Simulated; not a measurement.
# Magnetic state of MgCo3C from several starts

Wanted: the moments of MgCo3C and the energy of each order that was tried.

Calculated with an electronic-structure code; LDA; plane-wave spin-polarised DFT, collinear, default PAW files, self-consistent single point.

## 1. Set-up

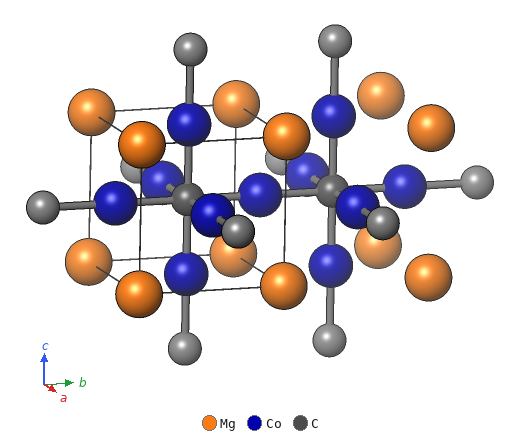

The starting structure, seen slightly off an axis (magnesium orange, cobalt blue, carbon dark grey). 1×2×1 cells are drawn. Some periodic images of atoms are drawn too.

## 2. Run 1 (ferro +++)

The first start has every moment pointing the same way.

input.yaml reads:

```yaml
crystal:
  lattice:
    - [3.76239029, 0.0, 0.0]
    - [0.0, 3.76239029, 0.0]
    - [0.0, 0.0, 3.76239029]
  atoms:
    - { symbol: Mg, position: [0.0, 0.0, 0.0] }
    - { symbol: Co, position: [0.0, 0.5, 0.5], spin: 2.0 }
    - { symbol: Co, position: [0.5, 0.0, 0.5], spin: 2.0 }
    - { symbol: Co, position: [0.5, 0.5, 0.0], spin: 2.0 }
    - { symbol: C, position: [0.5, 0.5, 0.5] }
magnetization:
  spin_polarized: true
kpoints:
  mp_grid: { grid: [10, 10, 10] }
hamiltonian:
  xc: lda
scf:
  occupations: { method: fermi_dirac, width: 0.1 }
  lower_state_search: "off"
checkpoint:
  write: ground.run
  compress: false
  write_wavefunctions: false
  write_every: 100000
```

Started as:

```sh
dft run input.yaml --threads 4 --pin off --max-ram 8192MiB --backend cpu --events-out ev --progress --plain --runs-dir out
```

Numbers of over 12 decimals in the logs are rounded to 6 here.

Log:

```text
Engine: dft, aarch64-unknown-linux-gnu
Pseudopotentials: kind: paw
Pseudopotential: Mg, paw, valence charge 10, recommended cutoff 420 eV (normal), Mg.paw
Pseudopotential: Co, paw, valence charge 17, recommended cutoff 420 eV (normal), Co.paw
Pseudopotential: C, paw, valence charge 4, recommended cutoff 420 eV (normal), C.paw
Functional definition: SPW92
  exchange = slater_x
  correlation = pw_c
Crystal: 5 atoms, lattice volume = 53.259 Å³
Basis set: ecut = 420 eV, 1021 PW (Γ)
Bands: 43, of which v1, the nominal top of the filled ones, is band 33 counted from 1 (32 counted from 0)
Symmetry: 48 space group operations
Space group: Pm-3m (ITA 221), of the structure as read, at distance tolerance 3.8e-5 Å
Magnetic group: BNS 221.92 (UNI 1594), of the structure as read, at distance tolerance 3.8e-5 Å
k-points: 56 of 1000
Non-local potential: Mg, projectors of the file, l = 0: 3, l = 1: 2, l = 2: 1
Non-local potential: Co, projectors of the file, l = 0: 3, l = 1: 2, l = 2: 3, l = 3: 1
Non-local potential: C, projectors of the file, l = 0: 2, l = 1: 2, l = 2: 1
PAW form: soft (Blöchl's): semilocal exchange-correlation on the pseudo side does not see the compensation charge
PAW frozen core: Mg, regenerated for the run's functional, and the local potential with it (the file was generated under x = pbe(κ = 0.804, μ = 0.219515), c = pbe(β = 0.066725))
PAW frozen core: Co, regenerated for the run's functional, and the local potential with it (the file was generated under x = pbe(κ = 0.804, μ = 0.219515), c = pbe(β = 0.066725))
PAW frozen core: C, regenerated for the run's functional, and the local potential with it (the file was generated under x = pbe(κ = 0.804, μ = 0.219515), c = pbe(β = 0.066725))
PAW one-centre angular grid: Mg, 110 points (default); XC on 64 Gauss nodes
PAW one-centre angular grid: Co, 590 points (default); XC on 64 Gauss nodes
PAW one-centre angular grid: C, 110 points (default); XC on 64 Gauss nodes
Initial density: superposition of atomic densities (chi_scale 0.1, normalization cell, long waves kept (reshape's long-wave potential 0.01 eV rms))
Starting moments: Σ|m| = 6 μB on 3 of 5 sites
Initial wavefunctions: pseudopotential atomic-orbital guess
Functional: x = slater, c = lda
iter 1 solved again at ethr=2.57e-3 eV; its pass at ethr=3.10e-3 eV (dr2=1.67e0 eV) is discarded
SCF iter   1: F=—  HF=-17333.149316 eV  |F-HF|=—  |Δ(HF+E_count)|=         —  Δρ=8.27e-2 (↑8.27e-2 ↓5.05e-2)  dr2=1.68e0  dr2_m=1.77e0  M=3.516 μB ∫|m|=3.899 μB  β_m=0.30  ethr=2.57e-3  ⟨swp⟩=1.0  Hψ=22124  notcnv=0
preconditioner: auto → Kerker (q_TF=auto, 2.820 Å⁻¹)  [metal: Δε(μ)=0.006 eV  Ē_g=8.865 eV  σ=0.100 eV  W_gap=0.01  n_scr=18 (ndim 8)  ℏωp=29.2 eV  f_vac=0.000  D(μ)=5.86/eV (n_scr^D=80)]
spin=Collinear: Kerker preconditioning applied to the charge; magnetization (m = ρ↑ − ρ↓) channel mixes plain (no charge-response kernel on spin).
SCF iter   2: F=—  HF=-17333.151417 eV  |F-HF|=—  |Δ(HF+E_count)|=   2.10e-3  Δρ=5.91e-2 (↑5.91e-2 ↓5.72e-2)  dr2=5.14e-1  dr2_m=1.52e0  M=3.144 μB ∫|m|=3.565 μB  β_m=0.30  ethr=2.57e-3  ⟨swp⟩=2.0  Hψ=5792  notcnv=0
SCF iter   3: F=—  HF=-17333.208227 eV  |F-HF|=—  |Δ(HF+E_count)|=   5.68e-2  Δρ=5.20e-2 (↑5.20e-2 ↓5.08e-2)  dr2=1.73e-1  dr2_m=1.24e0  M=2.847 μB ∫|m|=3.302 μB  β_m=0.30  ethr=7.91e-4  ⟨swp⟩=2.0  Hψ=6495  notcnv=0  defer=210
SCF iter   4: F=—  HF=-17333.281689 eV  |F-HF|=—  |Δ(HF+E_count)|=   7.35e-2  Δρ=4.78e-2 (↑4.42e-2 ↓4.78e-2)  dr2=4.81e-2  dr2_m=1.03e0  M=2.579 μB ∫|m|=3.058 μB  β_m=0.30  ethr=2.66e-4  ⟨swp⟩=2.0  Hψ=7408  notcnv=0  defer=210
SCF iter   5: F=—  HF=-17333.343550 eV  |F-HF|=—  |Δ(HF+E_count)|=   6.19e-2  Δρ=4.26e-2 (↑4.19e-2 ↓4.26e-2)  dr2=5.79e-3  dr2_m=8.71e-1  M=2.325 μB ∫|m|=2.823 μB  β_m=0.30  ethr=7.40e-5  ⟨swp⟩=2.1  Hψ=7093  notcnv=0  defer=212
SCF iter   6: F=—  HF=-17333.402083 eV  |F-HF|=—  |Δ(HF+E_count)|=   5.85e-2  Δρ=4.00e-2 (↑4.00e-2 ↓3.91e-2)  dr2=2.28e-3  dr2_m=7.63e-1  M=2.081 μB ∫|m|=2.591 μB  β_m=0.30  ethr=8.91e-6  ⟨swp⟩=2.0  Hψ=6497  notcnv=0  defer=212
SCF iter   7: F=—  HF=-17333.453434 eV  |F-HF|=—  |Δ(HF+E_count)|=   5.14e-2  Δρ=3.71e-2 (↑3.71e-2 ↓3.55e-2)  dr2=1.89e-3  dr2_m=6.44e-1  M=1.879 μB ∫|m|=2.388 μB  β_m=0.30  ethr=3.51e-6  ⟨swp⟩=2.0  Hψ=8782  notcnv=0  defer=212
SCF iter   8: F=—  HF=-17333.493783 eV  |F-HF|=—  |Δ(HF+E_count)|=   4.03e-2  Δρ=3.30e-2 (↑3.30e-2 ↓3.28e-2)  dr2=3.15e-4  dr2_m=5.28e-1  M=1.709 μB ∫|m|=2.208 μB  β_m=0.30  ethr=2.91e-6  ⟨swp⟩=2.0  Hψ=8882  notcnv=0  defer=212
SCF iter   9: F=—  HF=-17333.526187 eV  |F-HF|=—  |Δ(HF+E_count)|=   3.24e-2  Δρ=3.02e-2 (↑2.94e-2 ↓3.02e-2)  dr2=6.69e-4  dr2_m=4.33e-1  M=1.559 μB ∫|m|=2.044 μB  β_m=0.30  ethr=4.85e-7  ⟨swp⟩=2.0  Hψ=8437  notcnv=0  defer=212
[...]
spin-set hold released at iteration 12 (site moments contracting): the magnetisation degrees of freedom join the quasi-Newton model from the next iteration; the mixer history was flushed
[...]
SCF iter  17: F=—  HF=-17333.636587 eV  |F-HF|=—  |Δ(HF+E_count)|=   1.04e-3  Δρ=3.81e-4 (↑2.62e-4 ↓3.81e-4)  dr2=5.53e-6  dr2_m=4.74e-5  M=0.552 μB ∫|m|=0.671 μB  β_m=0.88  ethr=3.03e-8  ⟨swp⟩=3.0  Hψ=10312  notcnv=0  defer=210
SCF iter  18: F=—  HF=-17333.636651 eV  |F-HF|=—  |Δ(HF+E_count)|=   6.38e-5  Δρ=1.90e-4 (↑1.38e-4 ↓1.90e-4)  dr2=1.79e-5  dr2_m=5.72e-6  M=0.519 μB ∫|m|=0.633 μB  β_m=0.94  ethr=8.50e-9  ⟨swp⟩=2.3  Hψ=8753  notcnv=0  defer=209
SCF iter  19: F=—  HF=-17333.636654 eV  |F-HF|=—  |Δ(HF+E_count)|=   3.41e-6  Δρ=6.66e-5 (↑5.48e-5 ↓6.66e-5)  dr2=1.48e-7  dr2_m=1.62e-6  M=0.510 μB ∫|m|=0.623 μB  β_m=0.92  ethr=8.50e-9  ⟨swp⟩=2.2  Hψ=8017  notcnv=0  defer=209
SCF iter  20: F=—  HF=-17333.636656 eV  |F-HF|=—  |Δ(HF+E_count)|=   1.70e-6  Δρ=4.78e-5 (↑4.78e-5 ↓1.56e-5)  dr2=3.63e-7  dr2_m=4.62e-7  M=0.504 μB ∫|m|=0.615 μB  β_m=0.96  ethr=1.54e-10  ⟨swp⟩=3.0  Hψ=12090  notcnv=0
SCF iter  21: F=—  HF=-17333.636656 eV  |F-HF|=—  |Δ(HF+E_count)|=   4.31e-7  Δρ=2.58e-5 (↑2.58e-5 ↓1.21e-5)  dr2=8.57e-8  dr2_m=1.69e-7  M=0.500 μB ∫|m|=0.611 μB  β_m=0.98  ethr=1.54e-10  ⟨swp⟩=1.0  Hψ=13347  notcnv=0
iter 22 did not close the SCF: its close was put off for a magnetic moment that had not settled (scf_convergence_deferred on its scf_iter line)
SCF iter  22: F=-17333.636656 eV  HF=-17333.636656 eV  |F-HF|=2.64e-9  |Δ(HF+E_count)|=   1.88e-7  Δρ=1.17e-5 (↑7.93e-6 ↓1.17e-5)  dr2=5.10e-9  dr2_m=4.63e-8  M=0.498 μB ∫|m|=0.608 μB  β_m=0.99  ethr=1.32e-10  ⟨swp⟩=3.0  Hψ=9988  notcnv=0
iter 23 did not close the SCF: its close was put off for a magnetic moment that had not settled (scf_convergence_deferred on its scf_iter line)
SCF iter  23: F=-17333.636657 eV  HF=-17333.636657 eV  |F-HF|=7.93e-10  |Δ(HF+E_count)|=   7.40e-8  Δρ=3.93e-6 (↑3.93e-6 ↓3.68e-6)  dr2=1.23e-10  dr2_m=7.03e-9  M=0.496 μB ∫|m|=0.606 μB  β_m=0.98  ethr=7.85e-12  ⟨swp⟩=1.0  Hψ=15015  notcnv=0
SCF iter  24: F=-17333.636657 eV  HF=-17333.636657 eV  |F-HF|=9.42e-10  |Δ(HF+E_count)|=   1.23e-8  Δρ=1.08e-6 (↑1.08e-6 ↓6.73e-7)  dr2=9.54e-10  dr2_m=2.94e-11  M=0.495 μB ∫|m|=0.604 μB  ethr=1.00e-12  ⟨swp⟩=1.0  Hψ=15523  notcnv=0
SCF 1 converged in 24 iterations: F = -17333.636657 eV  dr2 = 9.54e-10
  greatest PAW one-centre occupation: 1.001 electrons in one spin orbital (limit 2), on the Co atom at site 3 (counted from 0), in its partial waves of l = 1
SCF converged after 24 iterations
Magnetization: 0.4950 μB (32.7475 up, 32.2525 down)
Absolute magnetization: 0.6045 μB (∫|ρ↑−ρ↓|, with the PAW one-centre terms)
Spin contamination: 0.0030 ħ² per cell (⟨S²⟩ above its minimum at these occupations)
Per-site moments (μB) at R_I (Å): [(-0.00881095, 1.097420), (0.171809, 0.775993), (0.171809, 0.775993), (0.171809, 0.775993), (-0.015316, 0.775993)]
Free energy (F): -17333.636657 eV
Harris-Foulkes:  -17333.636657 eV  (|F-HF|=9.42e-10)
Internal energy: -17333.475088 eV  (E = F + TS)
E sigma→0 (E₀):  -17333.555872 eV
Entropy (-TS):   -0.161568 eV (-32.314 meV/atom)
Fermi energy:    14.773020 eV
--- Per-component energies (eV) ---
  E_band       = -1137.353343
  E_kinetic    = 1533.429144
  E_local      = -11036.907057  (includes V_loc(G=0)·N_el)
  E_nonlocal   = 1507.303663
  E_hartree    = 4539.382154
  E_xc         = -551.288761
  E_vxc        = -713.162408  (∫ρ·V_xc dr)
  E_paw        = -4721.990103  (= ΣΔE_a)
  E_vpaw       = -1506.785009  (= ΣTr[D̂ρ^β])
  E_aug_tail   = 0.000209  (compensation charges beyond the density's cutoff)
  E_ewald      = -8604.872401
  E_core_change = 1.468064  (= ΣΔE_core)
  E_smearing   = -0.161568  (= −TS)
  E_closure    = 0.000000  (closes the sum)
  Σ components = -17333.636657   (vs F -17333.636657, Δ=0.00e0)
```

It took 9.6 s on 4 threads of Arm Neoverse V1, shared host; peak memory 0.46 GiB.

The column dr2 measures how far the density is from self-consistency, as an energy; F and HF (Harris–Foulkes) agree once it is small.

Site moment by atom:

| atom | site moment (μB) |
| --- | --- |
| Mg1 | -0.009 |
| Co2 | 0.172 |
| Co3 | 0.172 |
| Co4 | 0.172 |
| C5 | -0.015 |

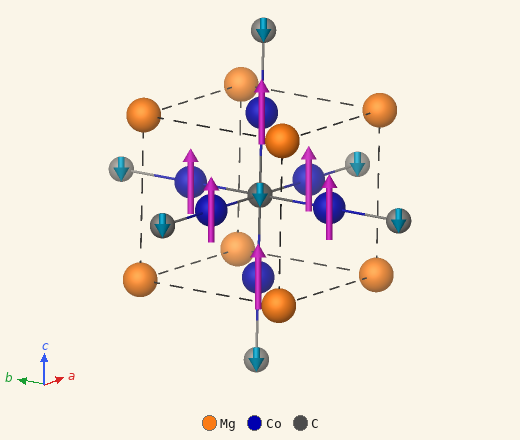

Site moment as arrows, the longest 0.172 μB. Up and down stand for the sign. Arrows give size and sign along the axis of quantisation, drawn up and down the page. Each arrow also spans its atom, so small moments look longer than they are. The two directions have two colours. Some periodic images of atoms are drawn too.

The run ends ferromagnetic, with moments up to 0.172 μB.

## 3. Order 2, typed as ferri ++−

Now an order with opposed moments, at the same cutoff and smearing.

input.yaml, as its differences from that of step 2:

```diff
@@ -9,3 +9,3 @@
     - { symbol: Co, position: [0.5, 0.0, 0.5], spin: 2.0 }
-    - { symbol: Co, position: [0.5, 0.5, 0.0], spin: 2.0 }
+    - { symbol: Co, position: [0.5, 0.5, 0.0], spin: -2.0 }
     - { symbol: C, position: [0.5, 0.5, 0.5] }
```

Log:

```text
[...]
Crystal: 5 atoms, lattice volume = 53.259 Å³
Basis set: ecut = 420 eV, 1021 PW (Γ)
Bands: 43, of which v1, the nominal top of the filled ones, is band 33 counted from 1 (32 counted from 0)
Symmetry: 16 space group operations
[...]
k-points: 126 of 1000
[...]
Starting moments: Σ|m| = 6 μB on 3 of 5 sites
[...]
SCF iter  28: F=-17333.636657 eV  HF=-17333.636657 eV  |F-HF|=2.87e-9  |Δ(HF+E_count)|=   2.18e-9  Δρ=1.77e-6 (↑1.77e-6 ↓1.17e-6)  dr2=3.17e-9  dr2_m=9.98e-11  M=0.495 μB ∫|m|=0.605 μB  ethr=1.20e-10  ⟨swp⟩=1.0  Hψ=22207  notcnv=0
SCF 1 converged in 28 iterations: F = -17333.636657 eV  dr2 = 3.17e-9
[...]
SCF converged after 28 iterations
Magnetization: 0.4950 μB (32.7475 up, 32.2525 down)
Absolute magnetization: 0.6045 μB (∫|ρ↑−ρ↓|, with the PAW one-centre terms)
[...]
Per-site moments (μB) at R_I (Å): [(-0.0088122, 1.097420), (0.171831, 0.775993), (0.171831, 0.775993), (0.171826, 0.775993), (-0.015317, 0.775993)]
Free energy (F): -17333.636657 eV
[...]
Internal energy: -17333.475090 eV  (E = F + TS)
E sigma→0 (E₀):  -17333.555873 eV
Entropy (-TS):   -0.161566 eV (-32.313 meV/atom)
Fermi energy:    14.773029 eV
[...]
```

Run time: 21 s. Hardware: 4 threads; peak memory 0.64 GiB.

Site moment by atom:

```csv
atom,site moment (μB)
Mg1,-0.009
Co2,0.172
Co3,0.172
Co4,0.172
C5,-0.015
```

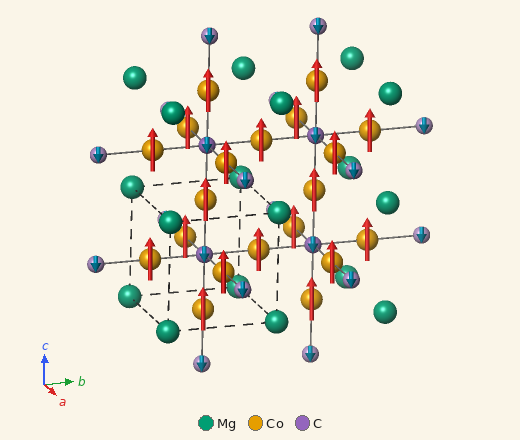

Site moment as arrows, the longest 0.172 μB. Up and down stand for the sign. Arrows give size and sign along the axis of quantisation, drawn up and down the page. Each arrow also spans its atom, so small moments look longer than they are. The two directions have two colours. 1×2×2 cells are drawn. Some periodic images of atoms are drawn too.

The run ends ferromagnetic, with moments up to 0.172 μB; some typed moments turned over.

## 4. Run 3 (antiferro q=(1/2,1/2,1/2) +−+−+−)

Wavevectors q are in fractions of the reciprocal vectors of the first cell as typed.

The cell is doubled to 10 atoms to hold this order.

input.yaml, the sections that differ from step 3:

```yaml
crystal:
  lattice:
    - [7.52478058, 0.0, 0.0]
    - [3.76239029, 3.76239029, 0.0]
    - [3.76239029, 0.0, 3.76239029]
  atoms:
    - { symbol: Mg, position: [0.0, 0.0, 0.0] }
    - { symbol: Mg, position: [0.5, 0.0, 0.0] }
    - { symbol: Co, position: [0.5, 0.5, 0.5], spin: 2.0 }
    - { symbol: Co, position: [0.0, 0.5, 0.5], spin: -2.0 }
    - { symbol: Co, position: [0.0, 0.0, 0.5], spin: 2.0 }
    - { symbol: Co, position: [0.5, 0.0, 0.5], spin: -2.0 }
    - { symbol: Co, position: [0.0, 0.5, 0.0], spin: 2.0 }
    - { symbol: Co, position: [0.5, 0.5, 0.0], spin: -2.0 }
    - { symbol: C, position: [0.75, 0.5, 0.5] }
    - { symbol: C, position: [0.25, 0.5, 0.5] }
kpoints:
  mp_grid: { grid: [5, 10, 10] }
# magnetization, hamiltonian, scf, checkpoint: as in step 3
```

Log:

```text
[...]
Crystal: 10 atoms, lattice volume = 106.518 Å³
Basis set: ecut = 420 eV, 2085 PW (Γ)
Bands: 86, of which v1, the nominal top of the filled ones, is band 65 counted from 1 (64 counted from 0)
Symmetry: 12 space group operations
[...]
k-points: 58 of 500
[...]
Starting moments: Σ|m| = 12 μB on 6 of 10 sites
[...]
Free energy (F): -34667.272316 eV
[...]
Internal energy: -34666.933184 eV  (E = F + TS)
E sigma→0 (E₀):  -34667.102750 eV
Entropy (-TS):   -0.339132 eV (-33.913 meV/atom)
Fermi energy:    14.763196 eV
[...]
[key lines of the parts left out:]
SCF converged after 22 iterations
Magnetization: 0.0000 μB (65.0000 up, 65.0000 down)
```

It took 21 s on 4 threads; peak memory 0.94 GiB.

The site moment vanishes on all atoms.

The run ends non-magnetic by the rule used here (no moment over 0.15 μB; the largest is 0.000), 0.0997 meV an atom above the first run in free energy.

## 5. Order 4, typed as antiferro q=(0,0,1/2) +−+−+−

The density is converged from the given moments; the state reached depends on that start.

This order needs a doubled cell of 10 atoms.

This run holds the same structure in another cell (a 7.525 → 3.762 Å, b 5.321 → 3.762 Å, c 5.321 → 7.525 Å, α 60.0 → 90.0°, β 45.0 → 90.0°, γ 45.0 → 90.0°).

input.yaml, the sections that differ from step 4:

```yaml
crystal:
  lattice:
    - [3.76239029, 0.0, 0.0]
    - [0.0, 3.76239029, 0.0]
    - [0.0, 0.0, 7.52478058]
  atoms:
    - { symbol: Mg, position: [0.0, 0.0, 0.0] }
    - { symbol: Mg, position: [0.0, 0.0, 0.5] }
    - { symbol: Co, position: [0.0, 0.5, 0.25], spin: 2.0 }
    - { symbol: Co, position: [0.0, 0.5, 0.75], spin: -2.0 }
    - { symbol: Co, position: [0.5, 0.0, 0.25], spin: 2.0 }
    - { symbol: Co, position: [0.5, 0.0, 0.75], spin: -2.0 }
    - { symbol: Co, position: [0.5, 0.5, 0.0], spin: 2.0 }
    - { symbol: Co, position: [0.5, 0.5, 0.5], spin: -2.0 }
    - { symbol: C, position: [0.5, 0.5, 0.25] }
    - { symbol: C, position: [0.5, 0.5, 0.75] }
kpoints:
  mp_grid: { grid: [10, 10, 5] }
# magnetization, hamiltonian, scf, checkpoint: as in step 4
```

Log:

```text
[...]
Crystal: 10 atoms, lattice volume = 106.518 Å³
Basis set: ecut = 420 eV, 2065 PW (Γ)
Bands: 86, of which v1, the nominal top of the filled ones, is band 65 counted from 1 (64 counted from 0)
Symmetry: 8 space group operations
[...]
k-points: 63 of 500 (time reversal used)
[...]
Starting moments: Σ|m| = 12 μB on 6 of 10 sites
[...]
Free energy (F): -34667.272316 eV
[...]
Internal energy: -34666.933184 eV  (E = F + TS)
E sigma→0 (E₀):  -34667.102750 eV
Entropy (-TS):   -0.339132 eV (-33.913 meV/atom)
Fermi energy:    14.763179 eV
[...]
[key lines of the parts left out:]
SCF converged after 29 iterations
Magnetization: 0.0000 μB (65.0000 up, 65.0000 down)
```

Elapsed: 48 s, on 4 threads; peak memory 0.91 GiB; 3.2 min of CPU time.

The run ends non-magnetic by the rule used here (no moment over 0.15 μB; the largest is 0.000), 0.0997 meV an atom above the first run in free energy.

## 6. Ranking

Lowest of the starts tried; no proof of the ground state; «order kept» is no where a typed moment turned over or fell under 0.15 μB. Ranking, by row:

| typed order | final state | order kept | energy over the lowest (meV an atom) | energy (meV a magnetic atom) | largest moment (μB) | net moment (μB a cell) | atoms |
| --- | --- | --- | --- | --- | --- | --- | --- |
| ferro +++ | ferromagnetic | yes | 0 | 0 | 0.172 | 0.495 | 5 |
| ferri ++- | ferromagnetic | no | 0 | 0 | 0.172 | 0.495 | 5 |
| antiferro q=(1/2,1/2,1/2) +-+-+- | non-magnetic | no | 0.1 | 0.166 | 0 | 0 | 10 |
| antiferro q=(0,0,1/2) +-+-+- | non-magnetic | no | 0.1 | 0.166 | 0 | 0 | 10 |

## 7. Outcome

| Item | Value |
| --- | --- |
| lowest state found | ferromagnetic (typed ferro +++) |
| largest site moment in that state | 0.172 μB |
| net moment a cell in that state | 0.49 μB |
| next state | non-magnetic, 0.166 meV a magnetic atom higher |

**Reading.** Of the runs that finished, the ferromagnetic state from the start «ferro +++» lies lowest, with moments up to 0.172 μB, 0.17 meV a magnetic atom below the next, a non-magnetic state. That difference is the free energy gained by forming the moments at this smearing; at zero width it is larger. 3 of 4 starts lost or turned typed moments, so their energies belong to the state reached, not the one typed. These are free energies at a smearing of 0.1 eV; extrapolated to zero width the step to the next state is 1.50 meV a magnetic atom.

Caveats: Only free energies at a smearing of 0.1 eV are compared; with states at the Fermi level the differences shift at zero width. Only 2 distinct end states were reached, which is no proof of the ground state: further patterns and wavevectors are not in the ranking. The cell is a computed entry of a database, at its computed volume; whether it is the phase that this substance takes at low temperature was not checked, so the results belong to this structure alone. The program's own search for lower states was off in the run that this rests on.

[Logs and program files are shortened in this print: banners, set-up blocks, solver, clock and traceback lines can be left out without a mark of their own.]

[Logs are printed without paths, hosts, clocks, repeated set-up lines and the standing remarks that a program may print on its own settings, such as how far it seeks lower states.]

[Hosts, paths, dates, database ids (printed as entryN), source tags and the programs' standing remarks are cut or masked in the printed files.]

[Where a cell is said to come from a database of computed structures, the database is the Materials Project.]
